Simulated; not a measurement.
Single-point calculation, with input and output: ThGe

System: ThGe (Fm-3m, 2 atoms in the cell).
Method: DFT PBEsol, scalar-relativistic, plane waves, PAW, no spin polarisation.

The structure derives from an entry of the Crystallography Open Database. Figures and captions count atoms from 1; the log counts them from 0 in places.

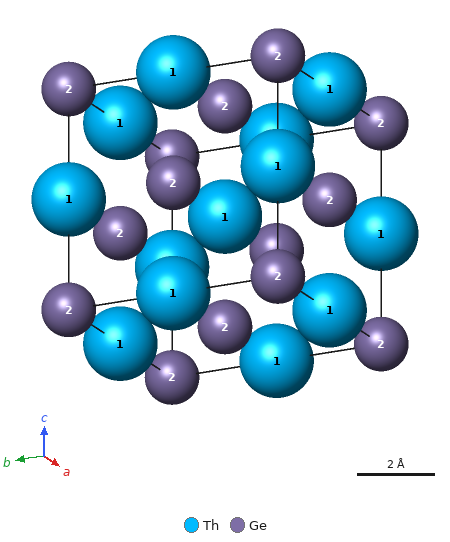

Fig. 1: The structure as given in the input (spheres-only view of the cell 4 times as large as that of the calculation, set on its symmetry axes, seen at an oblique angle; atoms are numbered from 1 in the order of the input).

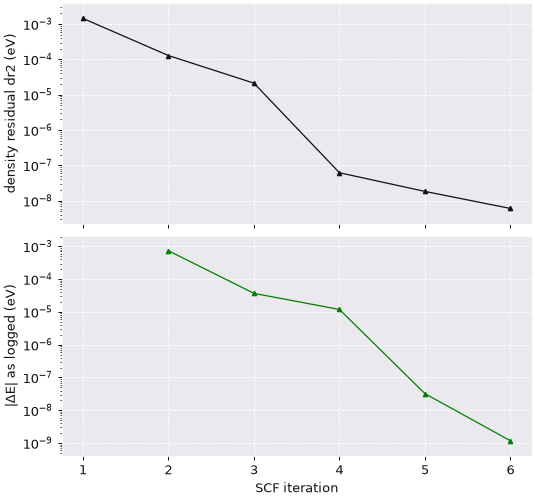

Fig. 2: Convergence of the self-consistent field: density residual dr2 and size of the energy change against the SCF iteration. The residual falls at every step.

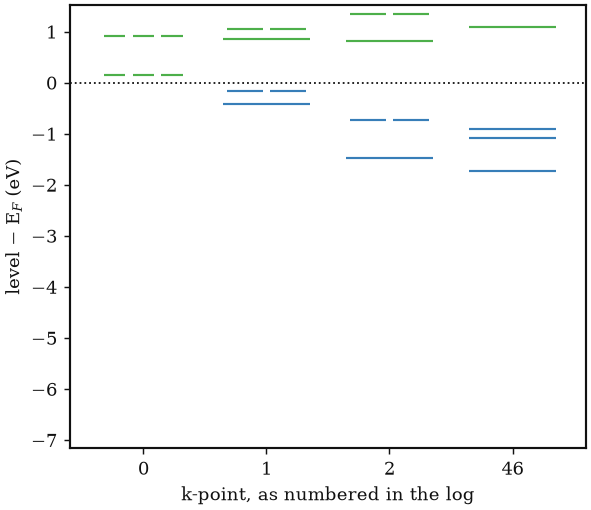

Fig. 3: Kohn–Sham levels near the Fermi level (dotted) at the few k-points that the log prints; levels within 0.02 eV of each other stand side by side. The system is metallic on the full mesh.

The input that produced these results follows, with the program's output.

**Input file**
```yaml
crystal:
  lattice:
    - [0.0, 3.0330432631, 3.0330432631]
    - [3.0330432631, 0.0, 3.0330432631]
    - [3.0330432631, 3.0330432631, 0.0]
  atoms:
    - { symbol: Th, position: [0.5, 0.5, 0.5] }
    - { symbol: Ge, position: [0.0, 0.0, 0.0] }
basis:
  ecutwfc: 420
  ecutrho_ratio: 4
kpoints:
  mp_grid: { grid: [10, 10, 10] }
hamiltonian:
  xc: pbesol
scf:
  occupations: { method: gaussian, width: 0.05 }
output:
  forces: true
  stress: true
  eigenvalues: true
```

Launch command:
```bash
dft run input.yaml --threads 8 --pin off --max-ram 15360MiB --backend cpu --events-out ev --progress --plain --runs-dir out
```

**Output**
```
Engine: dft, aarch64-unknown-linux-gnu
Pseudopotentials: kind: paw
Pseudopotential: Th, paw, valence charge 12, recommended cutoff 420 eV (normal), Th.paw
Pseudopotential: Ge, paw, valence charge 14, recommended cutoff 420 eV (normal), Ge.paw
Functional definition: PBEsol
  exchange = pbesol_x
  correlation = pbesol_c
Crystal: 2 atoms, lattice volume = 55.804 Å³
Basis set: ecut = 420 eV, 1067 PW (Γ), exchange–correlation on 60×60×60 points (8 copies of the dense FFT grid, shifted against one another)
Bands: 17, of which v1, the nominal top of the filled ones, is band 13 counted from 1 (12 counted from 0)
Symmetry: 48 space group operations
Space group: Fm-3m (ITA 225), of the structure as read, at distance tolerance 3.8e-5 Å
k-points: 47 of 1000
Non-local potential: Th, projectors of the file, l = 0: 3, l = 1: 2, l = 2: 2, l = 3: 3
Non-local potential: Ge, projectors of the file, l = 0: 2, l = 1: 2, l = 2: 3, l = 3: 1
PAW form: soft (Blöchl's): semilocal exchange-correlation on the pseudo side does not see the compensation charge
PAW frozen core: Th, regenerated for the run's functional, and the local potential with it (the file was generated under x = pbe(κ = 0.804, μ = 0.2195149727645171), c = pbe(β = 0.06672455060314922))
PAW frozen core: Ge, regenerated for the run's functional, and the local potential with it (the file was generated under x = pbe(κ = 0.804, μ = 0.2195149727645171), c = pbe(β = 0.06672455060314922))
PAW one-centre angular grid: Th, 590 points (default); XC on 64 Gauss nodes
PAW one-centre angular grid: Ge, 590 points (default); XC on 64 Gauss nodes
Initial density: superposition of atomic densities (neutral atoms: chi_scale 0, normalization atom), corrected by the library's trained network
Initial wavefunctions: pseudopotential atomic-orbital guess
Functional: x = pbesol(κ = 0.804, μ = 0.12345679012345678), c = pbesol(β = 0.046)
SCF iter   1: F=—  HF=-17311.125875 eV  |F-HF|=—  |Δ(HF+E_count)|=         —  Δρ=1.81e-3  dr2=1.45e-3  ethr=1.77e-3  ⟨swp⟩=4.0  Hψ=3255  notcnv=0
preconditioner: auto → none  [insulator: Δε(μ)=0.078 eV  Ē_g=16.718 eV  σ=0.050 eV  W_gap=0.73  n_scr=14 (ndim 8)  ℏωp=24.4 eV  f_vac=0.000  D(μ)=0.44/eV (n_scr^D=0)  ε∞_Penn≈3.1]
SCF iter   2: F=—  HF=-17311.125138 eV  |F-HF|=—  |Δ(HF+E_count)|=   7.37e-4  Δρ=7.73e-4  dr2=1.29e-4  ethr=5.58e-6  ⟨swp⟩=2.0  Hψ=1969  notcnv=0
SCF iter   3: F=—  HF=-17311.125175 eV  |F-HF|=—  |Δ(HF+E_count)|=   3.69e-5  Δρ=3.17e-4  dr2=2.13e-5  ethr=4.98e-7  ⟨swp⟩=1.7  Hψ=1183  notcnv=0
SCF iter   4: F=—  HF=-17311.125187 eV  |F-HF|=—  |Δ(HF+E_count)|=   1.19e-5  Δρ=1.37e-5  dr2=6.21e-8  ethr=8.21e-8  ⟨swp⟩=2.3  Hψ=1360  notcnv=0
iter 5 did not close the SCF: its close was put off for the readings that it lacked (scf_convergence_deferred on its scf_iter line)
SCF iter   5: F=-17311.125187 eV  HF=-17311.125187 eV  |F-HF|=1.11e-8  |Δ(HF+E_count)|=   3.21e-8  Δρ=5.64e-6  dr2=1.84e-8  ethr=2.39e-10  ⟨swp⟩=2.0  Hψ=1409  notcnv=0
SCF iter   6: F=-17311.125187 eV  HF=-17311.125187 eV  |F-HF|=5.40e-9  |Δ(HF+E_count)|=   1.17e-9  Δρ=2.47e-6  dr2=6.06e-9  ethr=7.06e-11  ⟨swp⟩=2.1  Hψ=2964  notcnv=0
SCF 1 converged in 6 iterations: F = -17311.125187 eV  dr2 = 6.06e-9
  greatest PAW one-centre occupation: 0.998 electrons in one spin orbital (limit 2), on the Ge atom at site 1 (counted from 0), in its partial waves of l = 2
SCF converged after 6 iterations
Free energy (F): -17311.125187 eV
Harris-Foulkes:  -17311.125187 eV  (|F-HF|=5.40e-9)
Internal energy: -17311.124647 eV  (E = F + TS)
E sigma→0 (E₀):  -17311.124917 eV
Entropy (-TS):   -0.000540 eV (-0.270 meV/atom)
Fermi energy:    11.839979 eV
--- Per-component energies (eV) ---
  E_band       = -131.087169
  E_kinetic    = 335.106855
  E_local      = -2812.523656  (includes V_loc(G=0)·N_el)
  E_nonlocal   = 577.221767
  E_hartree    = 1185.184995
  E_xc         = -461.449316
  E_vxc        = -243.042462  (∫ρ·V_xc dr)
  E_paw        = -13850.939225  (= ΣΔE_a)
  E_vpaw       = -358.217911  (= ΣTr[D̂ρ^β])
  E_aug_tail   = 0.000275  (compensation charges beyond the density's cutoff)
  E_ewald      = -2284.781608
  E_core_change = 1.055265  (= ΣΔE_core)
  E_smearing   = -0.000540  (= −TS)
  E_closure    = 0.000000  (closes the sum)
  Σ components = -17311.125187   (vs F -17311.125187, Δ=0.00e0)
--- Forces (eV/Å), atoms counted from 1 ---
  atom   1  Th     0.00000000    -0.00000000     0.00000000
  atom   2  Ge    -0.00000000     0.00000000    -0.00000000
  max |Σ_I F_I| component: 3.12e-30 eV/Å
--- Stress (GPa, compression-positive) ---
       -2.349720       0.000000      -0.000000
       -0.000000      -2.349720       0.000000
       -0.000000      -0.000000      -2.349720
  P = ⅓ Tr σ = -2.3497 GPa (-23.497 kbar)
--- Band table (eV; the first three rows and the last of 47) ---
  k-point 0: bands = ["-27.6454", "-11.4088", "-11.4088", "-11.3791", "-11.3791", "-11.3791", "-5.2805", "-5.2805", "-5.2805", "3.0055", "11.9832", "11.9832", "11.9832", "12.7642", "12.7642", "12.7642", "13.4119"]
  k-point 1: bands = ["-27.6432", "-11.4098", "-11.4098", "-11.3791", "-11.3789", "-11.3789", "-5.3482", "-5.2828", "-5.2828", "3.1856", "11.4225", "11.6775", "11.6775", "12.6948", "12.8941", "12.8941", "13.7075"]
  k-point 2: bands = ["-27.6376", "-11.4125", "-11.4125", "-11.3792", "-11.3783", "-11.3783", "-5.5171", "-5.2888", "-5.2888", "3.6762", "10.3737", "11.1138", "11.1138", "12.6588", "13.1761", "13.1761", "14.0949"]
  k-point 46: bands = ["-27.6158", "-11.4141", "-11.4040", "-11.3789", "-11.3770", "-11.3745", "-5.6823", "-5.5885", "-5.4942", "4.3574", "10.1181", "10.7496", "10.9239", "12.9344", "13.5405", "14.0758", "14.1244"]
```

**Key numbers**

| quantity | value |
| --- | --- |
| outcome | converged |
| space group (tolerance 0.01 Å) | Fm-3m (225) |
| electrons treated | 26 |
| free energy | −17311.1252 eV |
| Fermi energy | 11.840 eV |
| gap on the k-point mesh | none (metallic) |
| pressure | −2.35 GPa |
| largest force (length of the vector) | under 0.001 eV/Å |
| hardware | 8 threads of Arm Neoverse V2, 24 GiB of memory available, shared host |
| peak memory | 0.43 GiB |

Spin–orbit coupling is left out, which matters for Th.

Run time: the PBEsol single point behind this (2 atoms in its input) took 0.49 s of wall time on 8 threads of Arm Neoverse V2. The machine was shared with other jobs. The program was a development build.
